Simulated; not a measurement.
# SnI3: structure types compared, part 2 of 4

Which of 2 starting structures gives the lowest energy for SnI3? Each is relaxed alike.

DFT PBE, scalar-relativistic, plane waves, PAW.

## Step 6: Relaxing cell and atoms (candidate B)

File input.yaml:

```yaml
crystal:
  lattice:
    - [0.0, 4.7803702862, 4.7803702862]
    - [4.7803702862, 0.0, 4.7803702862]
    - [4.7803702862, 4.7803702862, 0.0]
  atoms:
    - { symbol: Sn, position: [0.0, 0.0, 0.0] }
    - { symbol: I, position: [0.5, 0.5, 0.5] }
    - { symbol: I, position: [0.25, 0.25, 0.25] }
    - { symbol: I, position: [0.75, 0.75, 0.75] }
basis:
  ecutwfc: 420
kpoints:
  mp_grid: { grid: [8, 8, 8] }
hamiltonian:
  xc: pbe
scf:
  occupations: { method: gaussian, width: 0.1 }
output:
  forces: true
  stress: true
  eigenvalues: true
relax:
  adjacent_minimum: "off"
  f_tol: 0.01
  max_steps: 80
  cell: { stress_tol: 0.05 }
```

Started as:

```
> dft run input.yaml --threads 1 --pin off --max-ram 2560MiB --backend cpu --events-out ev --progress --plain --runs-dir out
```

Output:

```text
Warning: RAYON_NUM_THREADS=1 ignored (pool sized by the plan → 1); use --threads N
Engine: dft, x86_64-unknown-linux-gnu
Pseudopotentials: kind: paw
Pseudopotential: Sn, paw, valence charge 14, recommended cutoff 420 eV (normal), Sn.paw
Pseudopotential: I, paw, valence charge 17, recommended cutoff 420 eV (normal), I.paw
Functional definition: PBE
  parameter kappa = 0.804
  parameter beta = 0.06672455060314922
  exchange = pbe_x(kappa = kappa, mu = beta*pi^2/3)
  correlation = pbe_c(beta = beta)
Crystal: 4 atoms, lattice volume = 218.481 Å³
Basis set: ecut = 420 eV, 4279 PW (Γ), exchange–correlation on 96×96×96 points (8 copies of the dense FFT grid, shifted against one another)
Bands: 39, of which v1, the nominal top of the filled ones, is band 33 counted from 1 (32 counted from 0)
Symmetry: 48 space group operations
Space group: Fm-3m (ITA 225), of the structure as read, at distance tolerance 6.0e-5 Å
k-points: 29 of 512
Non-local potential: Sn, projectors of the file, l = 0: 2, l = 1: 2, l = 2: 2, l = 3: 2
Non-local potential: I, projectors of the file, l = 0: 2, l = 1: 2, l = 2: 2, l = 3: 2
PAW form: soft (Blöchl's): semilocal exchange-correlation on the pseudo side does not see the compensation charge
PAW one-centre angular grid: Sn, 590 points (default); XC on 64 Gauss nodes
PAW one-centre angular grid: I, 590 points (default); XC on 64 Gauss nodes
Initial density: superposition of atomic densities (neutral atoms: chi_scale 0, normalization atom), corrected by the library's trained network
Initial wavefunctions: pseudopotential atomic-orbital guess
Functional: x = pbe(κ = 0.804, μ = 0.2195149727645171), c = pbe(β = 0.06672455060314922)
SCF iter   1: F=—  HF=-28561.273173 eV  |F-HF|=—  |Δ(HF+E_count)|=         —  Δρ=1.42e-3  dr2=2.09e-2  ethr=1.77e-3  ⟨swp⟩=10.5  Hψ=4917  notcnv=0
preconditioner: auto → LDOS  [metal: Δε(μ)=0.006 eV  Ē_g=7.475 eV  σ=0.100 eV  W_gap=0.03  n_scr=50 (ndim 8)  ℏωp=12.6 eV  f_vac=0.034  D(μ)=13.88/eV (n_scr^D=136)  β→1.0]
SCF iter   2: F=—  HF=-28561.265728 eV  |F-HF|=—  |Δ(HF+E_count)|=   7.45e-3  Δρ=3.90e-4  dr2=4.40e-4  ethr=3.22e-5  ⟨swp⟩=2.0  Hψ=1862  notcnv=0  defer=1
SCF iter   3: F=—  HF=-28561.265739 eV  |F-HF|=—  |Δ(HF+E_count)|=   1.16e-5  Δρ=2.72e-4  dr2=2.42e-4  ethr=6.78e-7  ⟨swp⟩=2.1  Hψ=1757  notcnv=0  defer=1
SCF iter   4: F=—  HF=-28561.265669 eV  |F-HF|=—  |Δ(HF+E_count)|=   7.02e-5  Δρ=1.10e-4  dr2=1.17e-4  ethr=3.73e-7  ⟨swp⟩=2.0  Hψ=1385  notcnv=0  defer=1
SCF iter   5: F=—  HF=-28561.265665 eV  |F-HF|=—  |Δ(HF+E_count)|=   4.41e-6  Δρ=7.80e-5  dr2=6.42e-5  ethr=1.80e-7  ⟨swp⟩=1.0  Hψ=1086  notcnv=0  defer=1
SCF iter   6: F=—  HF=-28561.265619 eV  |F-HF|=—  |Δ(HF+E_count)|=   4.57e-5  Δρ=4.26e-5  dr2=1.23e-5  ethr=9.88e-8  ⟨swp⟩=1.9  Hψ=1160  notcnv=0  defer=1
SCF iter   7: F=—  HF=-28561.265617 eV  |F-HF|=—  |Δ(HF+E_count)|=   1.84e-6  Δρ=1.13e-5  dr2=2.47e-7  ethr=1.89e-8  ⟨swp⟩=3.0  Hψ=2046  notcnv=0  defer=1
SCF iter   8: F=-28561.265617 eV  HF=-28561.265617 eV  |F-HF|=1.01e-8  |Δ(HF+E_count)|=   1.03e-8  Δρ=2.52e-6  dr2=2.34e-8  ethr=1.54e-10  ⟨swp⟩=12.6  Hψ=5242  notcnv=0
SCF 1 converged in 8 iterations: F = -28561.265617 eV  dr2 = 2.34e-8
relax step   1: F+E_penalty+E_count = -28561.26561715 eV  Δ(F+E_penalty+E_count) = +0.000e0 eV  max|allowed force component| = 2.602e-18 eV/Å  Δτ_max = 0.0000 Å  P = -3.778 GPa  Ω = 218.481 Å³  (8 SCF iters, dr2 threshold 1.00e-7 eV, accepted)
Crystal: 4 atoms, lattice volume = 193.318 Å³
Basis set: ecut = 420 eV, 3767 PW (Γ), exchange–correlation on 96×96×96 points (8 copies of the dense FFT grid, shifted against one another)
Initial density: handed on by an earlier stage of this run
Initial wavefunctions: those handed on with the density
iter 1 solved again at ethr=2.00e-4 eV; its pass at ethr=3.10e-3 eV (dr2=1.30e-1 eV) is discarded
SCF iter   1: F=—  HF=-28561.894601 eV  |F-HF|=—  |Δ(HF+E_count)|=         —  Δρ=3.84e-3  dr2=1.29e-1  ethr=2.00e-4  ⟨swp⟩=1.3  Hψ=6407  notcnv=0
preconditioner: auto → Kerker (q_TF=auto, 2.275 Å⁻¹)  [metal: Δε(μ)=0.022 eV  Ē_g=7.752 eV  σ=0.100 eV  W_gap=0.12  n_scr=50 (ndim 8)  ℏωp=13.4 eV  f_vac=0.000  D(μ)=12.33/eV (n_scr^D=136)]
SCF iter   2: F=—  HF=-28561.878366 eV  |F-HF|=—  |Δ(HF+E_count)|=   1.62e-2  Δρ=2.45e-3  dr2=5.28e-2  ethr=1.98e-4  ⟨swp⟩=1.1  Hψ=1143  notcnv=0
SCF iter   3: F=—  HF=-28561.866974 eV  |F-HF|=—  |Δ(HF+E_count)|=   1.14e-2  Δρ=3.39e-4  dr2=6.83e-4  ethr=8.12e-5  ⟨swp⟩=1.8  Hψ=1354  notcnv=0
SCF iter   4: F=—  HF=-28561.867128 eV  |F-HF|=—  |Δ(HF+E_count)|=   1.54e-4  Δρ=1.82e-4  dr2=1.41e-4  ethr=1.05e-6  ⟨swp⟩=2.0  Hψ=1777  notcnv=0
SCF iter   5: F=—  HF=-28561.867065 eV  |F-HF|=—  |Δ(HF+E_count)|=   6.28e-5  Δρ=5.46e-5  dr2=1.08e-5  ethr=2.17e-7  ⟨swp⟩=2.0  Hψ=1614  notcnv=0
SCF iter   6: F=—  HF=-28561.867067 eV  |F-HF|=—  |Δ(HF+E_count)|=   1.88e-6  Δρ=1.77e-5  dr2=1.07e-6  ethr=1.66e-8  ⟨swp⟩=2.0  Hψ=1523  notcnv=0
SCF iter   7: F=-28561.867068 eV  HF=-28561.867068 eV  |F-HF|=2.97e-8  |Δ(HF+E_count)|=   1.11e-6  Δρ=3.89e-6  dr2=5.69e-8  ethr=6.15e-10  ⟨swp⟩=11.7  Hψ=5393  notcnv=0
SCF 2 converged in 7 iterations: F = -28561.867068 eV  dr2 = 5.69e-8
relax step   2: F+E_penalty+E_count = -28561.86706827 eV  Δ(F+E_penalty+E_count) = -6.015e-1 eV  max|allowed force component| = 1.417e-17 eV/Å  Δτ_max = 0.0000 Å  P = -3.787 GPa  Ω = 193.318 Å³  energy of the carried Pulay correction = +1.910e-3 eV  (7 SCF iters, dr2 threshold 4.00e-7 eV, accepted)
Crystal: 4 atoms, lattice volume = 165.338 Å³
Basis set: ecut = 420 eV, 3215 PW (Γ), exchange–correlation on 96×96×96 points (8 copies of the dense FFT grid, shifted against one another)
iter 1 solved again at ethr=3.36e-4 eV; its pass at ethr=3.10e-3 eV (dr2=2.19e-1 eV) is discarded
SCF iter   1: F=—  HF=-28562.531490 eV  |F-HF|=—  |Δ(HF+E_count)|=         —  Δρ=5.47e-3  dr2=2.18e-1  ethr=3.36e-4  ⟨swp⟩=1.4  Hψ=6490  notcnv=0
preconditioner: auto → Kerker (q_TF=auto, 2.335 Å⁻¹)  [metal: Δε(μ)=0.014 eV  Ē_g=8.204 eV  σ=0.100 eV  W_gap=0.08  n_scr=26 (ndim 8)  ℏωp=14.4 eV  f_vac=0.000  D(μ)=9.79/eV (n_scr^D=112)]
SCF iter   2: F=—  HF=-28562.493767 eV  |F-HF|=—  |Δ(HF+E_count)|=   3.77e-2  Δρ=2.86e-3  dr2=6.29e-2  ethr=3.35e-4  ⟨swp⟩=2.2  Hψ=1258  notcnv=0
SCF iter   3: F=—  HF=-28562.478197 eV  |F-HF|=—  |Δ(HF+E_count)|=   1.56e-2  Δρ=6.42e-4  dr2=2.20e-3  ethr=9.67e-5  ⟨swp⟩=1.7  Hψ=1402  notcnv=0  defer=24
SCF iter   4: F=—  HF=-28562.477949 eV  |F-HF|=—  |Δ(HF+E_count)|=   2.49e-4  Δρ=2.94e-4  dr2=2.79e-4  ethr=3.38e-6  ⟨swp⟩=2.1  Hψ=1573  notcnv=0  defer=24
SCF iter   5: F=—  HF=-28562.477875 eV  |F-HF|=—  |Δ(HF+E_count)|=   7.38e-5  Δρ=7.82e-5  dr2=2.07e-5  ethr=4.29e-7  ⟨swp⟩=2.1  Hψ=1609  notcnv=0  defer=24
SCF iter   6: F=—  HF=-28562.477881 eV  |F-HF|=—  |Δ(HF+E_count)|=   6.13e-6  Δρ=2.76e-5  dr2=1.53e-6  ethr=3.19e-8  ⟨swp⟩=2.0  Hψ=1752  notcnv=0  defer=24
SCF iter   7: F=-28562.477882 eV  HF=-28562.477882 eV  |F-HF|=4.13e-8  |Δ(HF+E_count)|=   7.39e-7  Δρ=8.56e-6  dr2=2.31e-7  ethr=6.15e-10  ⟨swp⟩=13.0  Hψ=5644  notcnv=0
SCF 3 converged in 7 iterations: F = -28562.477882 eV  dr2 = 2.31e-7
relax step   3: F+E_penalty+E_count = -28562.47788176 eV  Δ(F+E_penalty+E_count) = -6.108e-1 eV  max|allowed force component| = 1.995e-17 eV/Å  Δτ_max = 0.0000 Å  P = -2.957 GPa  Ω = 165.338 Å³  energy of the carried Pulay correction = +4.329e-3 eV  (7 SCF iters, dr2 threshold 4.00e-7 eV, accepted)
[... 12 lines left out ...]
relax step   4: F+E_penalty+E_count = -28562.76954722 eV  Δ(F+E_penalty+E_count) = -2.917e-1 eV  max|allowed force component| = 2.313e-17 eV/Å  Δτ_max = 0.0000 Å  P = -0.234 GPa  Ω = 140.198 Å³  energy of the carried Pulay correction = +6.825e-3 eV  (7 SCF iters, dr2 threshold 4.00e-7 eV, accepted)
[... 9 lines left out ...]
relax step   5: F+E_penalty+E_count = -28562.77051338 eV  Δ(F+E_penalty+E_count) = -9.662e-4 eV  max|allowed force component| = 2.544e-17 eV/Å  Δτ_max = 0.0000 Å  P = +0.100 GPa  Ω = 138.394 Å³  energy of the carried Pulay correction = +7.017e-3 eV  (5 SCF iters, dr2 threshold 1.36e-7 eV, accepted)
[... 9 lines left out ...]
relax step   6: F+E_penalty+E_count = -28562.77062122 eV  Δ(F+E_penalty+E_count) = -1.078e-4 eV  max|allowed force component| = 3.672e-17 eV/Å  Δτ_max = 0.0000 Å  P = -0.002 GPa  Ω = 138.931 Å³  energy of the carried Pulay correction = +6.960e-3 eV  (5 SCF iters, dr2 threshold 2.52e-8 eV, accepted)
Basis set: ecut = 420 eV, 2733 PW (Γ), exchange–correlation on 80×80×80 points (8 copies of the dense FFT grid, shifted against one another)
Initial wavefunctions: pseudopotential atomic-orbital guess (no wavefunctions were taken with the density)
iter 1 solved again at ethr=4.68e-7 eV; its pass at ethr=3.10e-3 eV (dr2=3.04e-4 eV) is discarded
SCF iter   1: F=—  HF=-28562.767145 eV  |F-HF|=—  |Δ(HF+E_count)|=         —  Δρ=1.86e-4  dr2=5.91e-6  ethr=4.68e-7  ⟨swp⟩=3.0  Hψ=8224  notcnv=0
preconditioner: auto → Kerker (q_TF=auto, 2.404 Å⁻¹)  [metal: Δε(μ)=0.010 eV  Ē_g=8.880 eV  σ=0.100 eV  W_gap=0.06  n_scr=26 (ndim 8)  ℏωp=15.8 eV  f_vac=0.000  D(μ)=7.20/eV (n_scr^D=64)]
SCF iter   2: F=—  HF=-28562.767159 eV  |F-HF|=—  |Δ(HF+E_count)|=   1.40e-5  Δρ=9.54e-5  dr2=1.53e-6  ethr=9.09e-9  ⟨swp⟩=2.0  Hψ=2076  notcnv=0
SCF iter   3: F=—  HF=-28562.767164 eV  |F-HF|=—  |Δ(HF+E_count)|=   4.77e-6  Δρ=1.49e-5  dr2=7.76e-8  ethr=2.35e-9  ⟨swp⟩=3.0  Hψ=2134  notcnv=0
SCF iter   4: F=—  HF=-28562.767164 eV  |F-HF|=—  |Δ(HF+E_count)|=   1.18e-7  Δρ=1.34e-6  dr2=4.61e-9  ethr=1.19e-10  ⟨swp⟩=2.0  Hψ=1502  notcnv=0
SCF iter   5: F=—  HF=-28562.767164 eV  |F-HF|=—  |Δ(HF+E_count)|=   1.26e-9  Δρ=3.36e-7  dr2=2.58e-10  ethr=7.10e-12  ⟨swp⟩=2.0  Hψ=1589  notcnv=0
SCF iter   6: F=—  HF=-28562.767164 eV  |F-HF|=—  |Δ(HF+E_count)|=  9.09e-11  Δρ=1.43e-7  dr2=5.52e-11  ethr=1.00e-12  ⟨swp⟩=8.1  Hψ=4804  notcnv=0
SCF iter   7: F=-28562.767164 eV  HF=-28562.767164 eV  |F-HF|=1.09e-11  |Δ(HF+E_count)|=  2.18e-11  Δρ=4.46e-8  dr2=3.35e-12  ethr=1.00e-12  ⟨swp⟩=4.9  Hψ=3740  notcnv=0
SCF 7 converged in 7 iterations: F = -28562.767164 eV  dr2 = 3.35e-12
relax step   7: F+E_penalty+E_count = -28562.76716433 eV  Δ(F+E_penalty+E_count) = +3.457e-3 eV  max|allowed force component| = 3.412e-17 eV/Å  Δτ_max = 0.0000 Å  P = -0.015 GPa  Ω = 138.931 Å³  stress off target by 1.52e-2 GPa  SCF on the basis re-selected at this cell (its energy is not comparable with the rows above)  (7 SCF iters)
basis re-selected at this cell: Δ(F+E_penalty+E_count) = +3.457e-3 eV, ΔP = -0.014 GPa vs the last step (what re-selecting the basis moved, of the pressure what is left beyond the Pulay correction that the steps carried, after the strain that the cell walked since its last selection, with what the two solves' SCF thresholds leave and, on support functions, any second-order correction that the steps lacked; it is no measure of the basis error at this ecutwfc). The dense FFT grid was sized anew with the basis: this SCF ran on 40×40×40 points, the steps before it on 48×48×48, so part of this shift can come from that change (see relax.cell in the input reference). This SCF's stress stands 1.52e-2 GPa from its target on what of the cell is left free (relax.cell.stress_tol is 5.00e-2 GPa) and its largest allowed force component is 3.41e-17 eV/Å (relax.f_tol is 1.00e-2 eV/Å): within both
SCF converged after 7 iterations
Free energy (F): -28562.767164 eV
Harris-Foulkes:  -28562.767164 eV  (|F-HF|=1.09e-11)
Internal energy: -28562.731183 eV  (E = F + TS)
E sigma→0 (E₀):  -28562.749174 eV
Entropy (-TS):   -0.035981 eV (-8.995 meV/atom)
Fermi energy:    7.541699 eV
--- Per-component energies (eV) ---
  E_band       = -1182.433208
  E_kinetic    = 748.448371
  E_local      = -6260.033623  (includes V_loc(G=0)·N_el)
  E_nonlocal   = -308.564491
  E_hartree    = 3354.327498
  E_xc         = -766.056798
  E_vxc        = -480.286987  (∫ρ·V_xc dr)
  E_paw        = -18576.579460  (= ΣΔE_a)
  E_vpaw       = -1590.651512  (= ΣTr[D̂ρ^β])
  E_aug_tail   = -0.000080  (compensation charges beyond the density's cutoff)
  E_ewald      = -6754.272601
  E_smearing   = -0.035981  (= −TS)
  E_closure    = 0.000000  (closes the sum)
  Σ components = -28562.767164   (vs F -28562.767164, Δ=0.00e0)
--- Forces (eV/Å), atoms counted from 1 ---
  atom   1  Sn    -0.00000000    -0.00000000     0.00000000
  atom   2  I      0.00000000    -0.00000000    -0.00000000
  atom   3  I      0.00000000     0.00000000     0.00000000
  atom   4  I     -0.00000000    -0.00000000    -0.00000000
  max |Σ_I F_I| component: 1.16e-17 eV/Å
--- Stress (GPa, compression-positive) ---
       -0.015228      -0.000000      -0.000000
       -0.000000      -0.015228      -0.000000
       -0.000000      -0.000000      -0.015228
  P = ⅓ Tr σ = -0.0152 GPa (-0.152 kbar)
--- Band table (eV; the first three rows and the last of 29) ---
  k-point 0: bands = ["-37.0860", "-37.0860", "-37.0846", "-37.0846", "-37.0840", "-37.0840", "-37.0840", "-37.0837", "-37.0837", "-37.0837", "-36.7804", "-36.7804", "-36.7800", "-36.7800", "-36.7800", "-14.2990", "-14.2990", "-14.2961", "-14.2961", "-14.2961", "-5.5829", "-4.1618", "-3.4854", "1.7304", "4.7846", "4.7846", "4.7846", "4.9590", "4.9590", "4.9590", "6.1142", "6.1142", "6.1142", "10.2132", "10.2132", "10.2132", "11.8664", "11.8664", "15.6790"]
  k-point 1: bands = ["-37.0859", "-37.0859", "-37.0847", "-37.0847", "-37.0840", "-37.0840", "-37.0840", "-37.0837", "-37.0837", "-37.0837", "-36.7804", "-36.7804", "-36.7800", "-36.7800", "-36.7800", "-14.2990", "-14.2990", "-14.2961", "-14.2960", "-14.2960", "-5.5239", "-4.1904", "-3.5383", "1.6167", "4.3518", "4.5868", "4.5868", "5.0686", "5.0686", "5.4446", "6.2396", "6.2396", "6.6342", "9.7506", "10.1299", "10.1299", "12.1761", "12.1761", "16.0868"]
  k-point 2: bands = ["-37.0858", "-37.0858", "-37.0848", "-37.0848", "-37.0839", "-37.0839", "-37.0839", "-37.0837", "-37.0837", "-37.0837", "-36.7804", "-36.7804", "-36.7801", "-36.7800", "-36.7800", "-14.2990", "-14.2990", "-14.2962", "-14.2959", "-14.2959", "-5.3555", "-4.2803", "-3.6725", "1.3365", "4.2262", "4.3841", "4.3841", "5.0159", "5.0159", "6.1874", "6.6347", "6.6347", "7.1443", "9.2715", "9.9076", "9.9076", "13.0010", "13.0010", "15.9200"]
  k-point 28: bands = ["-37.0857", "-37.0857", "-37.0849", "-37.0849", "-37.0839", "-37.0839", "-37.0838", "-37.0838", "-37.0837", "-37.0837", "-36.7804", "-36.7804", "-36.7800", "-36.7800", "-36.7800", "-14.2991", "-14.2990", "-14.2962", "-14.2962", "-14.2956", "-4.5556", "-4.5556", "-4.3033", "0.6231", "4.1367", "4.1367", "4.3024", "4.4643", "6.5653", "6.5776", "7.2765", "7.2765", "7.8419", "9.6506", "9.6506", "9.9254", "14.3052", "14.3052", "14.7835"]
--- Relaxed structure (6 steps of the walk, 6 accepted, 1 SCFs on fresh bases) ---
  F+E_penalty+E_count = -28562.76716433 eV   max|allowed force component| = 3.412e-17 eV/Å   (the final SCF, on the basis selected at the relaxed cell)
  cell:  # Å, volume = 138.9314 Å³
    - [-2.6257089007015086e-33, 4.110772896951983, 4.110772896951983]
    - [4.110772896951983, -2.3438711351319713e-33, 4.110772896951983]
    - [4.110772896951983, 4.110772896951983, -4.124066739124869e-34]
  atoms:
    - { symbol: Sn, position: [7.251107203371439e-35, -5.318003203051397e-35, -1.1888458455156827e-34] }
    - { symbol: I, position: [0.49999999999999994, 0.49999999999999994, 0.49999999999999994] }
    - { symbol: I, position: [0.24999999999999997, 0.24999999999999997, 0.24999999999999997] }
    - { symbol: I, position: [0.7499999999999999, 0.7499999999999999, 0.7499999999999999] }
```

Wall time 2.2 min (1 thread of Intel Xeon Platinum 8259CL at 2.50GHz (Skylake/Cascade Lake), shared host); peak memory 0.62 GiB.

Step by step:

| step | energy from step 1 (eV/cell) | largest force component (eV/Å) | pressure (GPa) | volume (Å³) |
| --- | --- | --- | --- | --- |
| 1 | 0.0000 | 0.0000 | -3.78 | 218.48 |
| 2 | -0.6015 | 0.0000 | -3.79 | 193.32 |
| 3 | -1.2123 | 0.0000 | -2.96 | 165.34 |
| 4 | -1.5039 | 0.0000 | -0.23 | 140.20 |
| 5 | -1.5049 | 0.0000 | 0.10 | 138.39 |
| 6 | -1.5050 | 0.0000 | 0.00 | 138.93 |
| 7 | -1.5015 | 0.0000 | -0.02 | 138.93 |

Step 1 is the start. Step 7 repeats the geometry before it on a plane-wave basis chosen anew for that cell, so its energy need not be comparable with the rows above.

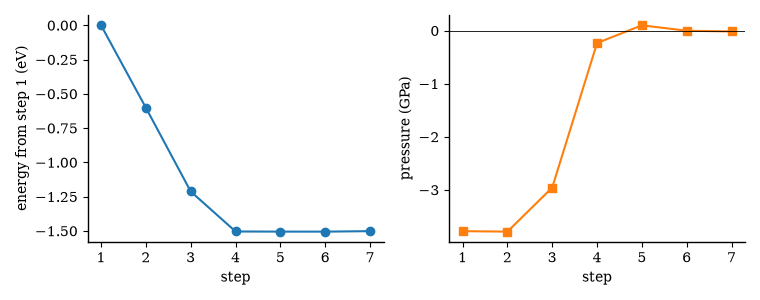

Energy and pressure along the relaxation.

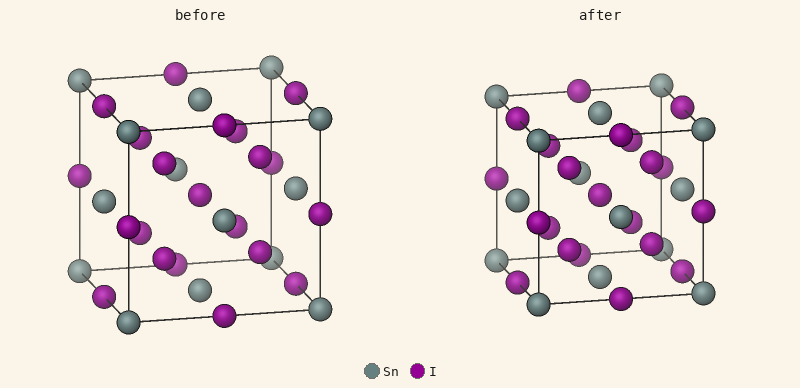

The structure before (left) and after (right) the relaxation, drawn at the same scale.

Lengths and angles in the start's conventional setting:

|  | before | after | change |
| --- | --- | --- | --- |
| a (Å) | 9.561 | 8.222 | -14.0 % |
| b (Å) | 9.561 | 8.222 | -14.0 % |
| c (Å) | 9.561 | 8.222 | -14.0 % |
| volume (Å³/atom) | 54.62 | 34.73 | -36.4 % |
| shortest distance (Å) | 4.140 | 3.560 | -14.0 % |
| space group (0.01 Å) | Fm-3m | Fm-3m | same |

The run keeps the 48 symmetry operations of the start, so it could not have lowered the symmetry.

## Step 7: Variant: mp_grid.grid [5, 5, 5]

input.yaml, as its differences from that of step 6:

```diff
@@ -13,3 +13,3 @@
 kpoints:
-  mp_grid: { grid: [8, 8, 8] }
+  mp_grid: { grid: [5, 5, 5] }
 hamiltonian:
@@ -20,4 +20,4 @@
   forces: true
+  eigenvalues: true
   stress: true
-  eigenvalues: true
 relax:
```

Started as:

```
> dft run input.yaml --threads 1 --pin off --max-ram 2560MiB --backend cpu --events-out ev --progress --plain --runs-dir out
```

Output, cut to the lines that bear on the results:

```text
Warning: RAYON_NUM_THREADS=1 ignored (pool sized by the plan → 1); use --threads N
[...]
[... 4 set-up lines as earlier in the session ...]
[...]
Crystal: 4 atoms, lattice volume = 218.481 Å³
[...]
  cell:  # Å, volume = 139.5132 Å³
    - [-1.3948580940051676e-33, 4.116503315523871, 4.116503315523871]
    - [4.116503315523871, -2.5158399412422e-34, 4.116503315523871]
    - [4.116503315523871, 4.116503315523871, 3.5349143478213157e-34]
  atoms:
    - { symbol: Sn, position: [9.426177070760032e-35, -1.156649303312252e-34, -1.2113375236740873e-34] }
    - { symbol: I, position: [0.5, 0.5, 0.5] }
    - { symbol: I, position: [0.25, 0.25, 0.25] }
    - { symbol: I, position: [0.7499999999999999, 0.7499999999999999, 0.7499999999999999] }
```

It took 53 s on 1 thread of Intel Xeon Platinum 8259CL at 2.50GHz (Skylake/Cascade Lake), shared host; peak memory 0.55 GiB.

| run | ending | energy change | pressure (GPa) | gap (eV) | force (eV/Å) | cycles | time |
| --- | --- | --- | --- | --- | --- | --- | --- |
| step 6 | converged | 0 | 0.0 | 0.00 | 0.00 | - | 2.2 min |
| variant | converged | +5.9 meV/atom | 0.0 | 0.00 | 0.00 | - | 53 s |

Changing the k-point mesh moves the energy by +5.9 meV/atom, and the final volume goes from 138.93 to 139.51 Å³. The energy is not variational in the mesh, so the sign tells nothing. Cost: 53 s against 2.2 min. These settings are too coarse to quote as the system's properties.

[end of part 2 of 4]
